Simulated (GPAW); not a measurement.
# BaF2 (Frankdicksonite): what the settings do to the optical spectrum

Aim: to see which settings the spectrum of BaF2 (Frankdicksonite) depends on, and what each costs.

Method: DFT, PBE, plane-wave PAW (GPAW data sets), scalar-relativistic, RPA, optical limit, in GPAW 26.7.0.

## (1) The structure

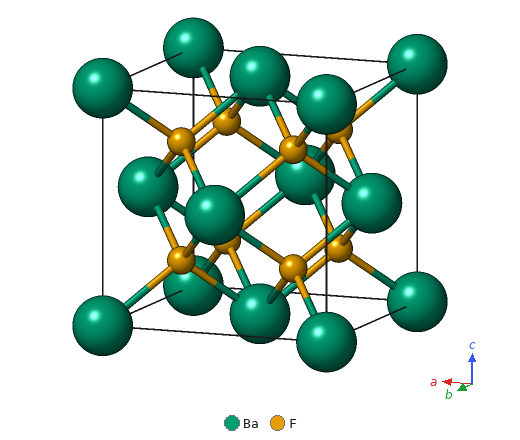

The starting structure, seen from a free direction (barium teal, fluorine orange). This picture shows the conventional cell, with its axes. Some periodic images of atoms are drawn too.

## (2) Ground state

The self-consistent density comes first; it also tells whether there is a gap, which decides the occupations and the need for a Drude term.

This step: DFT, PBE, plane-wave PAW (GPAW data sets), scalar-relativistic, ground state (GPAW 26.7.0).

Contents of gs.py:

```python
from ase import Atoms
from ase.dft.bandgap import bandgap
from gpaw import GPAW, PW, FermiDirac

atoms = Atoms(['Ba', 'F', 'F'],
              cell=[[0.000000000000, 3.100050000000, 3.100050000000],
                    [3.100050000000, 0.000000000000, 3.100050000000],
                    [3.100050000000, 3.100050000000, 0.000000000000]],
              scaled_positions=[[0.000000000000, 0.000000000000, 0.000000000000],
                                [0.750000000000, 0.750000000000, 0.750000000000],
                                [0.250000000000, 0.250000000000, 0.250000000000]],
              pbc=[True, True, True])
atoms.calc = GPAW(mode=PW(500), xc='PBE', kpts={'size': (6, 6, 6), 'gamma': True},
                  occupations=FermiDirac(0.05), maxiter=150, txt='gs.txt')
print('energy (eV)', atoms.get_potential_energy())
print('Fermi level (eV)', atoms.calc.get_fermi_level())
print('valence electrons', atoms.calc.get_number_of_electrons())
print('gap (eV)', bandgap(atoms.calc, output=None)[0])
print('direct gap (eV)', bandgap(atoms.calc, direct=True, output=None)[0])
atoms.calc.write('gs.gpw')
```

Run with:

```bash
$ OMP_NUM_THREADS=1 python gs.py
```

Numbers of over 12 decimals in the logs are rounded to 6 here.

What it wrote:

```text
__  _  _
 | _ |_)|_||  |
 |__||  | ||/\| - 26.7.0

Versions:
  Python: 3.12.14
  ASE:    3.29.0
  Numpy:  2.5.5
  Scipy:  1.18.1
  Libxc:  7.0.0

Input parameters:
  mode=PW(ecut=500.0),
  kpts=MonkhorstPack(size=(6, 6, 6), gamma=True),
  maxiter=150,
  occupations=Occupations(name='fermi-dirac', width=0.05, fixmagmom=False),
  xc=XC(name='PBE')

Diagonalizing LCAO Hamiltonian
Converting LCAO to pw mode

[...]
|         11 |         1.765 |     2.000 |
|         12 |         8.626 |     0.000 |

Gap: 6.796 eV
Transition (v -> c):
  (s=0, k=3, n=11, [0.33, 0.17, 0.17]) -> (s=0, k=0, n=12, [0.00, 0.00, 0.00])
Direct/indirect transitions are different
Direct gap: 6.861 eV
Transition at: (s=0, k=0, n=11, [0.00, 0.00, 0.00])

--- standard output ---
energy (eV) -16.796825
Fermi level (eV) 4.035568
valence electrons 24.0
gap (eV) 6.795843
direct gap (eV) 6.860908
[key lines of the parts left out:]
Converged in 9 steps
Free energy:     -16.796825
dipole moment: (-37.506998, -37.506998, -37.506998)  # |e|*Ang
```

Run time: 8 s. Hardware: 1 thread of Arm Neoverse V1, shared host; peak memory 0.14 GiB.

Numbers from this step:

```
energy                 : -16.80 eV
Fermi energy           : 4.036 eV
gap on the k-mesh      : 6.796 eV
direct gap on the mesh : 6.861 eV
electrons              : 24
```

There is a gap, 6.80 eV on this mesh (points off the mesh can give less), so no carriers' term is needed.

## (3) Bands for the response

At the fixed density, many empty bands are solved on the mesh of the response, since the spectrum sums over them.

This step: DFT, PBE, plane-wave PAW (GPAW data sets), scalar-relativistic, bands at fixed density (GPAW 26.7.0).

Contents of nscf.py:

```python
from ase.dft.bandgap import bandgap
from gpaw import GPAW, FermiDirac

calc = GPAW('gs.gpw').fixed_density(kpts={'size': (9, 9, 9), 'gamma': True}, nbands=48, convergence={'bands': 42},
                                    occupations=FermiDirac(0.001), txt='nscf.txt')
print('gap (eV)', bandgap(calc, output=None)[0])
print('direct gap (eV)', bandgap(calc, direct=True, output=None)[0])
print('top band over the Fermi level (eV)', min(calc.get_eigenvalues(kpt=k)[41] for k in range(len(calc.get_ibz_k_points()))) - calc.get_fermi_level())
calc.write('full.gpw', mode='all')
```

Run with:

```bash
$ OMP_NUM_THREADS=1 python nscf.py
```

What it wrote:

```text
Diagonalizing LCAO Hamiltonian
Converting LCAO to pw mode
convergence criteria:
- Maximum integral of absolute [eigenst]ate change: 4e-08 eV^2 / valence electron
maximum number of iterations: 150

SCF iterations
|iter     |      energy | eigst |  dens |
|iter:   1||             | +3.57 |       |
|iter:   2||             | +2.28 |       |
|iter:   3||             | +1.33 |       |
[...]
|iter:  12||             | -6.74 |       |
|iter:  13||             | -7.28 |       |
|iter:  14||             | -7.89c|       |
SCF steps: 14
  __  _  _
 | _ |_)|_||  |
 |__||  | ||/\| - 26.7.0

Versions:
  Python: 3.12.14
  ASE:    3.29.0
  Numpy:  2.5.5
  Scipy:  1.18.1
  Libxc:  7.0.0

Input parameters:
  mode=PW(ecut=500.0),
  convergence={'bands': 42},
  gpts=array([24, 24, 24]),
  kpts=MonkhorstPack(size=(9, 9, 9), gamma=True),
  maxiter=150,
  nbands=48,
  occupations=Occupations(name='fermi-dirac', width=0.001, fixmagmom=False),
  parallel={},
  xc=XC(name='PBE')

--- standard output ---
gap (eV) 6.779337
direct gap (eV) 6.860908
top band over the Fermi level (eV) 32.442628
```

The job ended after 67 s (1 thread; peak memory 0.2 GiB).

This step gave:

```
gap on the k-mesh : 6.779 eV
```

## (4) Dielectric function, RPA

Transitions between filled and empty bands, summed over the zone, give the optical response, so mesh, band count and broadening shape it.

The induced potential is part of this response.

This step: DFT, PBE, plane-wave PAW (GPAW data sets), scalar-relativistic, RPA, optical limit (GPAW 26.7.0).

Contents of df.py:

```python
from gpaw.response.df import DielectricFunction

df = DielectricFunction('full.gpw', frequencies={'type': 'nonlinear', 'domega0': 0.03, 'omega2': 8},
                        ecut=60,
                        eta=0.1,
                        nbands=42,
                        txt='df.txt')
for direction in ['x']:
    df.get_dielectric_function(xc='RPA', direction=direction, filename=f'df_{direction}.csv')
```

Run with:

```bash
$ OMP_NUM_THREADS=1 python df.py
```

What it wrote:

```text
Using integrator: PointIntegrator
NonLinearFrequencyDescriptor(from 0.000 to 60.499 eV, 489 points)
Nonperiodic BCs:  [False False False]
Using integrator: PointIntegrator
NonLinearFrequencyDescriptor(from 0.000 to 60.499 eV, 489 points)
Nonperiodic BCs:  [False False False]

Calculating chi0 body with:
    Ground state adapter containing:
    Number of spins: 1
    Number of kpoints: 729
    Number of irreducible kpoints: 35
    Number of completely occupied states: 12
    Number of partially occupied states: 12

    Linear response parametrization:
    q_c: [0.0, 0.0, 0.0]
[...]
Calculating chi0 optical extensions with:
    Ground state adapter containing:
    Number of spins: 1
    Number of kpoints: 729
    Number of irreducible kpoints: 35
    Number of completely occupied states: 12
    Number of partially occupied states: 12

    Linear response parametrization:
    Number of frequency points: 489
    Planewave cutoff: 60.0
    Number of bands: 42
    Number of planewaves: 59
    Broadening (eta): 0.1
Integrating chi0 head and wings.

Symmetries of q_c:
    Direct symmetries (Uq -> q): 48
    Indirect symmetries (TUq -> q): 0
In total 48 allowed symmetries.

35 groups of equivalent kpoints. 95.198903% reduction.

Integral kind: spectral function wings
```

Wall time 12 s (1 thread); peak memory 0.3 GiB.

This step gave:

- electronic dielectric constant ε∞, mean over x, y and z (by symmetry where fewer were run): 2.244
- main peak of Im epsilon, first axis: 9.640 eV
- centre of weight of the strongest loss peak in the window: 12.86 eV

The Im ε, E ∥ x has structure finer than the step of the table below, so its rows give means over 2 eV, whole bins alone (the curve runs from 0 to 21.9 eV). Peaks (eV: height): 9.6: 3.97, 11.9: 2.64, 14.2: 1.01, 19.1: 1.93, 21.6: 2.06.

Values under the direct gap are tails of Lorentzian lines. Im ε, E ∥ x against photon energy; means over each step:

| photon energy (eV) | Im ε, E ∥ x |
| --- | --- |
| 2 | 0.00369 |
| 4 | 0.00987 |
| 6 | 0.0426 |
| 8 | 0.779 |
| 10 | 2.91 |
| 12 | 1.63 |
| 14 | 0.635 |
| 16 | 0.609 |
| 18 | 1.10 |
| 20 | 1.07 |

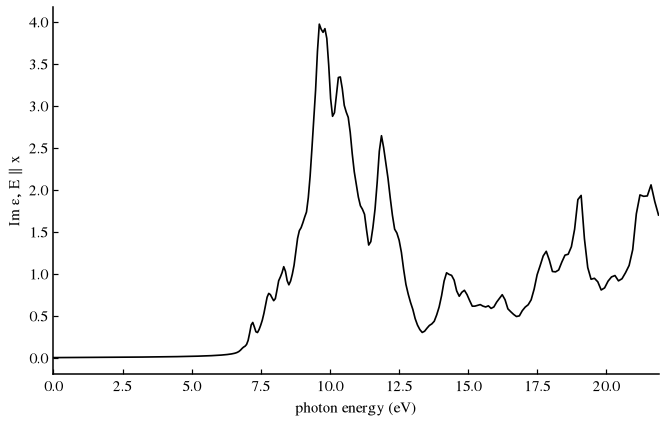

Im ε, E ∥ x against photon energy.

## (5) ALDA kernel

ALDA on top of RPA lets exchange and correlation respond too.

This step: DFT, PBE, plane-wave PAW (GPAW data sets), scalar-relativistic, linear-response TDDFT with the ALDA kernel, optical limit (GPAW 26.7.0).

df.py, as its differences from that of step 4:

```diff
@@ -8,2 +8,2 @@
 for direction in ['x']:
-    df.get_dielectric_function(xc='RPA', direction=direction, filename=f'df_{direction}.csv')
+    df.get_dielectric_function(xc='ALDA', direction=direction, filename=f'df_{direction}.csv')
```

Run with:

```bash
$ OMP_NUM_THREADS=1 python df.py
```

What it wrote:

```text
Using integrator: PointIntegrator
NonLinearFrequencyDescriptor(from 0.000 to 60.499 eV, 489 points)
Nonperiodic BCs:  [False False False]
Using integrator: PointIntegrator
NonLinearFrequencyDescriptor(from 0.000 to 60.499 eV, 489 points)
Nonperiodic BCs:  [False False False]

Calculating chi0 body with:
    Ground state adapter containing:
    Number of spins: 1
    Number of kpoints: 729
    Number of irreducible kpoints: 35
    Number of completely occupied states: 12
    Number of partially occupied states: 12

    Linear response parametrization:
    q_c: [0.0, 0.0, 0.0]
[...]
Calculating chi0 optical extensions with:
    Ground state adapter containing:
    Number of spins: 1
    Number of kpoints: 729
    Number of irreducible kpoints: 35
    Number of completely occupied states: 12
    Number of partially occupied states: 12

    Linear response parametrization:
    Number of frequency points: 489
    Planewave cutoff: 60.0
    Number of bands: 42
    Number of planewaves: 59
    Broadening (eta): 0.1
Integrating chi0 head and wings.

Symmetries of q_c:
    Direct symmetries (Uq -> q): 48
    Indirect symmetries (TUq -> q): 0
In total 48 allowed symmetries.

35 groups of equivalent kpoints. 95.198903% reduction.

Integral kind: spectral function wings
```

It took 14 s on 1 thread; peak memory 0.86 GiB.

This step gave:

| Item | Value |
| --- | --- |
| electronic dielectric constant ε∞, mean over x, y and z (by symmetry where fewer were run) | 2.299 |
| main peak of Im epsilon, first axis | 9.633 eV |
| centre of weight of the strongest loss peak in the window | 12.78 eV |

The Im ε has structure finer than the step of the table below, so its rows give means over 1 eV, whole bins alone (the curve runs from 0 to 21.9 eV). Peaks (eV: height): base run 9.6: 3.97, 11.9: 2.64, 14.2: 1.01, 19.1: 1.93, 21.6: 2.06; ALDA kernel 9.6: 4.19, 11.9: 2.58, 18.7: 1.75, 21.1: 2.95.

The runs together. The Im ε by photon energy; means over each step:

| photon energy (eV) | base run | ALDA kernel |
| --- | --- | --- |
| 1 | 0.00171 | 0.00181 |
| 2 | 0.00363 | 0.00384 |
| 3 | 0.00606 | 0.00642 |
| 4 | 0.00958 | 0.0102 |
| 5 | 0.0156 | 0.0166 |
| 6 | 0.0302 | 0.0325 |
| 7 | 0.209 | 0.231 |
| 8 | 0.784 | 0.889 |
| 9 | 1.71 | 1.86 |
| 10 | 3.44 | 3.54 |
| 11 | 2.10 | 2.10 |
| 12 | 1.97 | 1.93 |
| 13 | 0.654 | 0.616 |
| 14 | 0.691 | 0.706 |
| 15 | 0.708 | 0.777 |
| 16 | 0.640 | 0.804 |
| 17 | 0.619 | 0.750 |
| 18 | 1.12 | 1.40 |
| 19 | 1.40 | 1.39 |
| 20 | 0.906 | 1.07 |
| 21 | 1.46 | 2.21 |

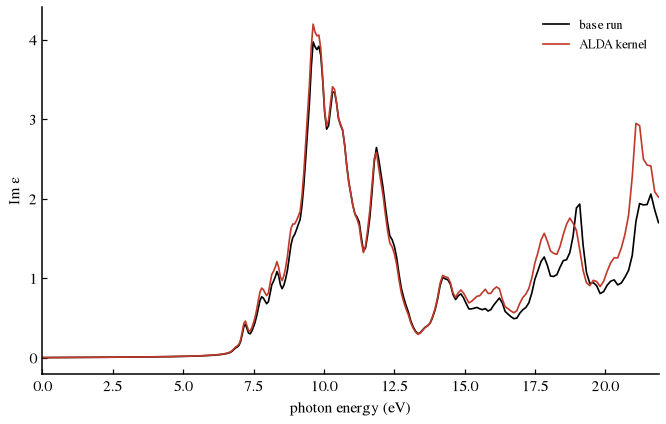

Im ε against photon energy.

ε∞ goes from 2.24 to 2.30, the main peak hardly moves (9.640 to 9.633 eV) and the centre of weight of the strongest loss peak goes from 12.9 to 12.8 eV, at about the same cost with the bands' step included (this step alone took 14 s, against 12 s).

## (6) What came out

| Property | Result |
| --- | --- |
| electronic dielectric constant ε∞, mean over x, y and z (by symmetry where fewer were run) (RPA) | 2.24 |
| main peak of Im epsilon, first axis | 9.64 eV |
| centre of weight of the strongest loss peak in the window, first axis | 12.9 eV |

In words: ε∞ moves in “ALDA kernel” (+2 %). On the mesh the gap is 6.78 eV and the least direct gap 6.86 eV, so on this mesh the band edges lie at different points. In the base spectrum excitons and phonon-assisted transitions are missing; PBE gaps are as a rule too small, which pulls the onset down and ε∞ up. Spin-orbit coupling is left out although heavy atoms are present. The sum runs over mesh points, so small or evenly spaced maxima can still be ripples of the mesh. In this version of GPAW the matrix elements of the optical limit are incomplete, which can lower ε − 1 by up to a tenth where first-row anions or d states rule, and shift it by more in d metals.

[Machine, clock and banner lines and Python warnings are left out of the logs.]

[Logs are printed without paths, hosts, clocks, repeated set-up lines and the standing remarks that a program may print on its own settings, such as how far it seeks lower states.]

[Hosts, paths, dates, database ids (printed as entryN), source tags and the programs' standing remarks are cut or masked in the printed files.]
